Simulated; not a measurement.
# Mg4WF: a trial structure relaxed, part 2 of 2

Where does this trial cell of Mg4WF go when cell and atoms are let free?

DFT PBE, scalar-relativistic, plane waves, PAW. Earlier steps stand in the parts before.

### Step 4. Relaxation on the finer mesh

The end of the coarse run is made exact in the group found at a tolerance of 0.06 Å and reduced to its primitive cell.

The input, input.yaml:

```yaml
crystal:
  lattice:
    - [0.0, 3.8917563558, 3.8917563558]
    - [3.8917563558, 0.0, 3.8917563558]
    - [3.8917563558, 3.8917563558, 0.0]
  atoms:
    - { symbol: Mg, position: [0.6262393602, 0.6262393602, 0.1212819194] }
    - { symbol: Mg, position: [0.6262393602, 0.1212819194, 0.6262393602] }
    - { symbol: Mg, position: [0.1212819194, 0.6262393602, 0.6262393602] }
    - { symbol: Mg, position: [0.6262393602, 0.6262393602, 0.6262393602] }
    - { symbol: W, position: [0.0, 0.0, 0.0], spin: 1.03 }
    - { symbol: F, position: [0.25, 0.25, 0.25] }
basis:
  ecutwfc: 420
kpoints:
  mp_grid: { grid: [8, 8, 8] }
hamiltonian:
  xc: pbe
scf:
  occupations: { method: gaussian, width: 0.1 }
output:
  forces: true
  stress: true
  eigenvalues: true
  populations: true
  write_density: true
  write_potential: true
  elf: true
  volumetric_format: npy
magnetization:
  spin_polarized: true
relax:
  adjacent_minimum: "off"
  f_tol: 0.01
  max_steps: 80
  cell: { stress_tol: 0.05 }
```

Command:

```sh
> dft run input.yaml --threads 1 --pin off --max-ram 2048MiB --backend cpu --events-out ev --progress --plain --runs-dir out
```

Output:

```text
Warning: RAYON_NUM_THREADS=1 ignored (pool sized by the plan → 1); use --threads N
Engine: dft, aarch64-unknown-linux-gnu
Pseudopotentials: kind: paw
Pseudopotential: Mg, paw, valence charge 10, recommended cutoff 420 eV (normal), Mg.paw
Pseudopotential: W, paw, valence charge 14, recommended cutoff 420 eV (normal), W.paw
Pseudopotential: F, paw, valence charge 7, recommended cutoff 420 eV (normal), F.paw
Functional definition: PBE
  parameter kappa = 0.804
  parameter beta = 0.06672455060314922
  exchange = pbe_x(kappa = kappa, mu = beta*pi^2/3)
  correlation = pbe_c(beta = beta)
Crystal: 6 atoms, lattice volume = 117.887 Å³
Basis set: ecut = 420 eV, 2277 PW (Γ), exchange–correlation on 80×80×80 points (8 copies of the dense FFT grid, shifted against one another)
Bands: 38, of which v1, the nominal top of the filled ones, is band 31 counted from 1 (30 counted from 0)
Symmetry: 24 space group operations
Space group: F-43m (ITA 216), of the structure as read, at distance tolerance 4.9e-5 Å
Magnetic group: BNS 216.74 (UNI 1576), of the structure as read, at distance tolerance 4.9e-5 Å
k-points: 29 of 512 (time reversal used)
Non-local potential: Mg, projectors of the file, l = 0: 3, l = 1: 2, l = 2: 1
Non-local potential: W, projectors of the file, l = 0: 3, l = 1: 2, l = 2: 2, l = 3: 1
Non-local potential: F, projectors of the file, l = 0: 2, l = 1: 2, l = 2: 1
PAW form: soft (Blöchl's): semilocal exchange-correlation on the pseudo side does not see the compensation charge
PAW one-centre angular grid: Mg, 110 points (default); XC on 64 Gauss nodes
PAW one-centre angular grid: W, 590 points (default); XC on 64 Gauss nodes
PAW one-centre angular grid: F, 110 points (default); XC on 64 Gauss nodes
Starting moments: Σ|m| = 1.03 μB on 1 of 6 sites
Initial wavefunctions: pseudopotential atomic-orbital guess
Functional: x = pbe(κ = 0.804, μ = 0.2195149727645171), c = pbe(β = 0.06672455060314922)
SCF iter   1: F=—  HF=-18921.326383 eV  |F-HF|=—  |Δ(HF+E_count)|=         —  Δρ=2.09e-1 (↑2.09e-1 ↓2.09e-1)  dr2=2.96e2  dr2_m=1.07e-2  M=0.945 μB ∫|m|=1.115 μB  β_m=0.30  ethr=3.10e-3  ⟨swp⟩=7.4  Hψ=10154  notcnv=0
Mixer restart at iter 1: flushing history
preconditioner: auto → Kerker (q_TF=auto, 2.445 Å⁻¹)  [metal: Δε(μ)=0.016 eV  Ē_g=6.542 eV  σ=0.100 eV  W_gap=0.09  n_scr=26 (ndim 8)  ℏωp=15.7 eV  f_vac=0.000  D(μ)=4.22/eV (n_scr^D=26)]
spin=Collinear: Kerker preconditioning applied to the charge; magnetization (m = ρ↑ − ρ↓) channel mixes plain (no charge-response kernel on spin).
SCF iter   2: F=—  HF=-18885.137643 eV  |F-HF|=—  |Δ(HF+E_count)|=    3.62e1  Δρ=5.89e-2 (↑5.89e-2 ↓5.86e-2)  dr2=1.49e1  dr2_m=8.26e-3  M=1.000 μB ∫|m|=1.153 μB  β_m=0.28  ethr=3.10e-3  ⟨swp⟩=3.8  Hψ=4688  notcnv=0  defer=150
SCF iter   3: F=—  HF=-18883.721313 eV  |F-HF|=—  |Δ(HF+E_count)|=    1.42e0  Δρ=2.93e-2 (↑2.93e-2 ↓2.91e-2)  dr2=6.18e0  dr2_m=4.75e-3  M=1.000 μB ∫|m|=1.159 μB  β_m=0.64  ethr=3.10e-3  ⟨swp⟩=2.6  Hψ=3631  notcnv=0  defer=143
SCF iter   4: F=—  HF=-18882.695098 eV  |F-HF|=—  |Δ(HF+E_count)|=    1.03e0  Δρ=2.67e-2 (↑2.63e-2 ↓2.67e-2)  dr2=5.31e0  dr2_m=4.96e-4  M=1.000 μB ∫|m|=1.172 μB  β_m=0.77  ethr=3.10e-3  ⟨swp⟩=3.2  Hψ=3864  notcnv=0  defer=131
SCF iter   5: F=—  HF=-18882.447830 eV  |F-HF|=—  |Δ(HF+E_count)|=   2.47e-1  Δρ=7.80e-3 (↑7.80e-3 ↓7.30e-3)  dr2=8.09e-1  dr2_m=2.31e-3  M=1.000 μB ∫|m|=1.216 μB  β_m=0.89  ethr=3.10e-3  ⟨swp⟩=2.0  Hψ=3373  notcnv=0  defer=131
SCF iter   6: F=—  HF=-18882.500365 eV  |F-HF|=—  |Δ(HF+E_count)|=   5.25e-2  Δρ=1.53e-2 (↑1.53e-2 ↓1.53e-2)  dr2=1.30e0  dr2_m=5.45e-5  M=1.001 μB ∫|m|=1.285 μB  β_m=0.86  ethr=1.33e-3  ⟨swp⟩=2.5  Hψ=3210  notcnv=0  defer=131
SCF iter   7: F=—  HF=-18882.342342 eV  |F-HF|=—  |Δ(HF+E_count)|=         —  Δρ=2.15e-3 (↑2.01e-3 ↓2.15e-3)  dr2=6.22e-2  dr2_m=3.96e-4  M=1.001 μB ∫|m|=1.300 μB  β_m=0.86  ethr=1.33e-3  ⟨swp⟩=2.0  Hψ=3515  notcnv=0  defer=131
Mixer restart at iter 7: flushing history
SCF iter   8: F=—  HF=-18882.328919 eV  |F-HF|=—  |Δ(HF+E_count)|=   1.34e-2  Δρ=2.20e-3 (↑2.20e-3 ↓2.11e-3)  dr2=1.81e-2  dr2_m=1.16e-4  M=1.001 μB ∫|m|=1.310 μB  β_m=0.92  ethr=1.02e-4  ⟨swp⟩=2.0  Hψ=2457  notcnv=0  defer=131
SCF iter   9: F=—  HF=-18882.329352 eV  |F-HF|=—  |Δ(HF+E_count)|=   4.33e-4  Δρ=2.52e-3 (↑2.52e-3 ↓2.50e-3)  dr2=3.29e-2  dr2_m=1.70e-5  M=1.000 μB ∫|m|=1.314 μB  β_m=0.76  ethr=2.97e-5  ⟨swp⟩=2.0  Hψ=3215  notcnv=0  defer=131
SCF iter  10: F=—  HF=-18882.323709 eV  |F-HF|=—  |Δ(HF+E_count)|=   5.64e-3  Δρ=2.95e-4 (↑2.90e-4 ↓2.95e-4)  dr2=5.09e-4  dr2_m=4.92e-7  M=1.000 μB ∫|m|=1.320 μB  β_m=0.88  ethr=2.97e-5  ⟨swp⟩=2.0  Hψ=2878  notcnv=0  defer=131
SCF iter  11: F=—  HF=-18882.323703 eV  |F-HF|=—  |Δ(HF+E_count)|=   6.03e-6  Δρ=7.17e-5 (↑7.13e-5 ↓7.17e-5)  dr2=2.75e-5  dr2_m=3.61e-8  M=1.000 μB ∫|m|=1.321 μB  β_m=0.88  ethr=8.35e-7  ⟨swp⟩=2.0  Hψ=2929  notcnv=0  defer=131
SCF iter  12: F=—  HF=-18882.323703 eV  |F-HF|=—  |Δ(HF+E_count)|=   1.12e-7  Δρ=3.32e-5 (↑3.04e-5 ↓3.32e-5)  dr2=7.53e-6  dr2_m=9.07e-9  M=1.000 μB ∫|m|=1.321 μB  β_m=0.94  ethr=4.51e-8  ⟨swp⟩=2.6  Hψ=3603  notcnv=0  defer=131
SCF iter  13: F=—  HF=-18882.323703 eV  |F-HF|=—  |Δ(HF+E_count)|=   4.19e-8  Δρ=1.32e-5 (↑1.32e-5 ↓8.67e-6)  dr2=8.78e-7  dr2_m=9.44e-9  M=1.000 μB ∫|m|=1.321 μB  β_m=0.93  ethr=1.24e-8  ⟨swp⟩=2.1  Hψ=2883  notcnv=0  defer=131
SCF iter  14: F=—  HF=-18882.323704 eV  |F-HF|=—  |Δ(HF+E_count)|=   1.10e-6  Δρ=5.79e-6 (↑5.79e-6 ↓4.24e-6)  dr2=2.63e-7  dr2_m=1.42e-9  M=1.000 μB ∫|m|=1.321 μB  β_m=0.96  ethr=1.44e-9  ⟨swp⟩=2.0  Hψ=3012  notcnv=0  defer=131
SCF iter  15: F=—  HF=-18882.323704 eV  |F-HF|=—  |Δ(HF+E_count)|=   5.11e-8  Δρ=1.15e-6 (↑9.80e-7 ↓1.15e-6)  dr2=8.82e-9  dr2_m=4.80e-11  M=1.000 μB ∫|m|=1.321 μB  β_m=0.98  ethr=4.32e-10  ⟨swp⟩=2.0  Hψ=2686  notcnv=0  defer=131
SCF iter  16: F=-18882.323704 eV  HF=-18882.323704 eV  |F-HF|=3.71e-10  |Δ(HF+E_count)|=  2.55e-10  Δρ=2.33e-7 (↑2.13e-7 ↓2.33e-7)  dr2=5.06e-10  dr2_m=3.00e-12  M=1.000 μB ∫|m|=1.321 μB  ethr=1.45e-11  ⟨swp⟩=12.6  Hψ=13944  notcnv=0
SCF 1 converged in 16 iterations: F = -18882.323704 eV  dr2 = 5.06e-10
relax step   1: F+E_penalty+E_count = -18882.32370374 eV  Δ(F+E_penalty+E_count) = +0.000e0 eV  max|allowed force component| = 1.679e-3 eV/Å  Δτ_max = 0.0000 Å  P = +0.261 GPa  Ω = 117.887 Å³  (16 SCF iters, dr2 threshold 1.00e-7 eV, accepted)
[... 17 lines left out ...]
relax step   2: F+E_penalty+E_count = -18882.32371502 eV  Δ(F+E_penalty+E_count) = -1.128e-5 eV  max|allowed force component| = 3.688e-3 eV/Å  Δτ_max = 0.0003 Å  P = -0.030 GPa  Ω = 118.546 Å³  energy of the carried Pulay correction = -4.570e-4 eV  (9 SCF iters, dr2 threshold 1.71e-7 eV, accepted)
[... 10 lines left out ...]
relax step   3: F+E_penalty+E_count = -18882.32420346 eV  Δ(F+E_penalty+E_count) = -4.884e-4 eV  max|allowed force component| = 3.692e-3 eV/Å  Δτ_max = 0.0000 Å  P = -0.022 GPa  Ω = 118.546 Å³  stress off target by 2.21e-2 GPa  SCF on the basis re-selected at this cell (its energy is not comparable with the rows above)  (5 SCF iters)
basis re-selected at this cell: Δ(F+E_penalty+E_count) = -4.884e-4 eV, ΔP = +0.007 GPa vs the last step (what re-selecting the basis moved, of the pressure what is left beyond the Pulay correction that the steps carried, after the strain that the cell walked since its last selection, with what the two solves' SCF thresholds leave and, on support functions, any second-order correction that the steps lacked; it is no measure of the basis error at this ecutwfc). This SCF's stress stands 2.21e-2 GPa from its target on what of the cell is left free (relax.cell.stress_tol is 5.00e-2 GPa) and its largest allowed force component is 3.69e-3 eV/Å (relax.f_tol is 1.00e-2 eV/Å): within both
SCF converged after 5 iterations
Magnetization: 1.0005 μB (31.0003 up, 29.9997 down)
Absolute magnetization: 1.3275 μB (∫|ρ↑−ρ↓|, with the PAW one-centre terms)
Spin contamination: 0.0507 ħ² per cell (⟨S²⟩ above its minimum at these occupations)
Per-site moments (μB) at R_I (Å): [(-0.016726856251857453, 1.1257993788469605), (-0.01672685625185744, 1.1257993788469605), (-0.016726856251857422, 1.1257993788469605), (-0.016726856251857797, 1.1257993788469605), (0.9319513349335405, 1.3323570334756785), (-0.019479833725885836, 1.3348014619845587)]
Free energy (F): -18882.324203 eV
Harris-Foulkes:  -18882.324203 eV  (|F-HF|=3.64e-12)
Internal energy: -18882.290137 eV  (E = F + TS)
E sigma→0 (E₀):  -18882.307170 eV
Entropy (-TS):   -0.034066 eV (-5.678 meV/atom)
Fermi energy:    6.943767 eV
--- Per-component energies (eV) ---
  E_band       = -1656.038959
  E_kinetic    = 947.613119
  E_local      = -7900.156044  (includes V_loc(G=0)·N_el)
  E_nonlocal   = 460.971475
  E_hartree    = 2808.270875
  E_xc         = -456.181576
  E_vxc        = -482.097198  (∫ρ·V_xc dr)
  E_paw        = -9930.509967  (= ΣΔE_a)
  E_vpaw       = -298.913994  (= ΣTr[D̂ρ^β])
  E_aug_tail   = 0.001966  (compensation charges beyond the density's cutoff)
  E_ewald      = -4812.299986
  E_smearing   = -0.034066  (= −TS)
  E_closure    = -0.000000  (closes the sum)
  Σ components = -18882.324203   (vs F -18882.324203, Δ=0.00e0)
--- Forces (eV/Å), atoms counted from 1 ---
  atom   1  Mg     0.00369184     0.00369184    -0.00369184
  atom   2  Mg     0.00369184    -0.00369184     0.00369184
  atom   3  Mg    -0.00369184     0.00369184     0.00369184
  atom   4  Mg    -0.00369184    -0.00369184    -0.00369184
  atom   5  W      0.00000000     0.00000000     0.00000000
  atom   6  F      0.00000000     0.00000000    -0.00000000
  max |Σ_I F_I| component: 2.54e-17 eV/Å
--- Stress (GPa, compression-positive) ---
       -0.022139      -0.000000      -0.000000
       -0.000000      -0.022139      -0.000000
       -0.000000      -0.000000      -0.022139
  P = ⅓ Tr σ = -0.0221 GPa (-0.221 kbar)
--- Band table (eV; the first three rows and the last of 58) ---
  k-point 0 ↑: bands = ["-68.4970", "-68.4821", "-68.4821", "-68.4821", "-67.0348", "-35.3595", "-35.2756", "-35.2756", "-35.2756", "-35.2434", "-35.2434", "-35.2072", "-35.2072", "-35.2072", "-35.1998", "-35.1998", "-35.1998", "-31.2795", "-31.2795", "-31.2795", "-14.5606", "0.5942", "3.4628", "3.4628", "3.4628", "6.1183", "6.1527", "6.1527", "6.1527", "6.1775", "6.1775", "8.0076", "8.0076", "8.0076", "8.2981", "10.6937", "10.6937", "10.6937"]
[... 3 lines left out ...]
--- Relaxed structure (2 steps of the walk, 2 accepted, 1 SCFs on fresh bases) ---
  F+E_penalty+E_count = -18882.32420346 eV   max|allowed force component| = 3.692e-3 eV/Å   (the final SCF, on the basis selected at the relaxed cell)
  cell:  # Å, volume = 118.5463 Å³
    - [-1.4012273090462876e-34, 3.898995084558526, 3.898995084558526]
    - [3.898995084558526, -1.353458196237891e-34, 3.898995084558526]
    - [3.898995084558526, 3.898995084558526, -1.7356110987050602e-34]
  atoms:
    - { symbol: Mg, position: [0.626260209901966, 0.626260209901966, 0.12121937029410224] }
    - { symbol: Mg, position: [0.626260209901966, 0.12121937029410224, 0.6262602099019658] }
    - { symbol: Mg, position: [0.12121937029410224, 0.626260209901966, 0.6262602099019658] }
    - { symbol: Mg, position: [0.626260209901966, 0.626260209901966, 0.626260209901966] }
    - { symbol: W, position: [-5.138615958085854e-34, 3.4288942131283473e-34, 4.983967760049497e-34] }
    - { symbol: F, position: [0.25, 0.25, 0.25] }
--- Löwdin populations: 6 sites ---
  site symbol       q [e]    m [muB]
     0     Mg      9.2403    -0.0429
     1     Mg      9.2403    -0.0429
     2     Mg      9.2403    -0.0429
     3     Mg      9.2403    -0.0429
     4      W     14.8710     1.2162
     5      F      7.6966    -0.0136
  spilling = 0.024118 (of n_electrons = 61.000000)
```

Wall time 1.8 min (1 thread of Arm Neoverse V1, shared host); peak memory 0.49 GiB.

The steps of the relaxation:

| step | E - E(step 1) (eV/cell) | largest force component (eV/Å) | pressure (GPa) | volume (Å³) |
| --- | --- | --- | --- | --- |
| 1 | 0.0000 | 0.0017 | 0.26 | 117.89 |
| 2 | 0.0000 | 0.0037 | -0.03 | 118.55 |
| 3 | -0.0005 | 0.0037 | -0.02 | 118.55 |

Step 1 is the start. Step 3 repeats the geometry before it on a plane-wave basis chosen anew for that cell, so its energy need not be comparable with the rows above.

Lengths and angles in the start's conventional setting:

|  | before | after | change |
| --- | --- | --- | --- |
| a (Å) | 7.784 | 7.798 | +0.2 % |
| b (Å) | 7.784 | 7.798 | +0.2 % |
| c (Å) | 7.784 | 7.798 | +0.2 % |
| volume (Å³/atom) | 19.65 | 19.76 | +0.6 % |
| shortest distance (Å) | 2.725 | 2.729 | +0.2 % |
| space group (0.01 Å) | F-43m | F-43m | same |

Forces and stress were held to the start's 24 operations: a distortion of lower symmetry was not tested.

Per atom:

```csv
atom,moment in the atom's sphere (μB),Löwdin electrons
Mg1,-0.02,9.24
Mg2,-0.02,9.24
Mg3,-0.02,9.24
Mg4,-0.02,9.24
W5,0.93,14.87
F6,-0.02,7.70
```

The Löwdin counts miss 1.47 of the 61 electrons, which the atomic orbitals do not span, so they are no charges.

The maps below are laid out on this run's own conventional cell (a, b, c = 7.798, 7.798, 7.798 Å).

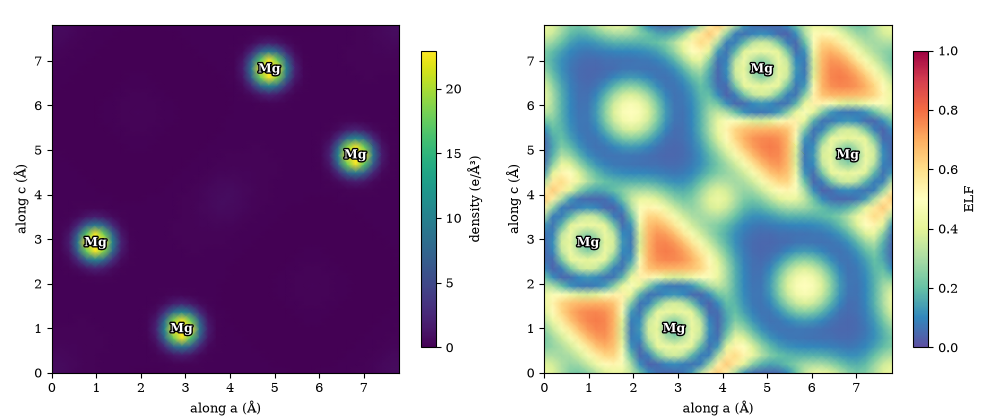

Density (left) and ELF (right) in a lattice plane of the grid's cell (edges 7.80 and 7.80 Å, at 0.126 of the third edge), which holds Mg. Only atoms in the plane are labelled; the density scale stops at 22.94 e/Å³. Both are smooth fields of the valence electrons: close to the nuclei they are not physical.

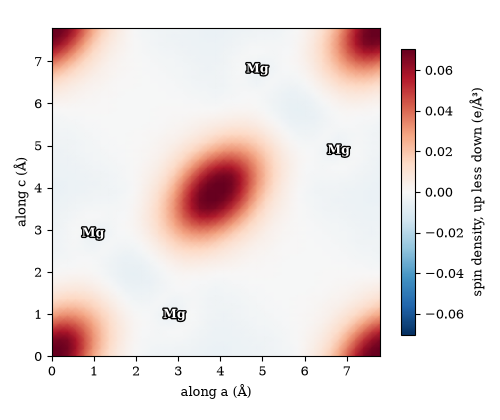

Spin density in a lattice plane of the grid's cell (edges 7.80 and 7.80 Å, at 0.126 of the third edge), which holds Mg.

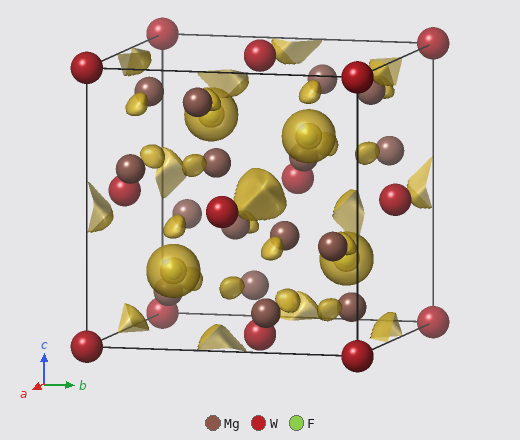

Surface of ELF = 0.75, drawn in one cell.

Outside the cores ELF peaks at 0.89 between the atoms, 1.7 Å from Mg; 0.81 in the shell around F, 0.6 Å from F.

### Step 5. What came out

This closing draws on all 2 parts. Changes of volume or cell count from the first structure of part 1.

```
                                                              quantity                                                                      value
                                symmetry at the end (tolerance 0.05 Å)                                                space group F-43m (No. 216)
                                                     conventional cell  a = 7.798 Å, b = 7.798 Å, c = 7.798 Å, α = 90.00°, β = 90.00°, γ = 90.00°
                                                                volume                                                              19.76 Å³/atom
energy over the elements (uncorrected; H, N, O, F and Cl as molecules)                                                              +0.55 eV/atom
                                                       gap on the mesh                                                               none (metal)
                                                          total moment                                                               1.00 μB/cell
```

The space group F-43m (No. 216) is kept, and the volume per atom grows by 31.7 % from the first guess. With a positive formation energy it can't be a ground state. No finished test with a distortion of lower symmetry is shown, so the end may be a saddle point. Spin-orbit coupling is left out for W. Other magnetic orders were not searched.
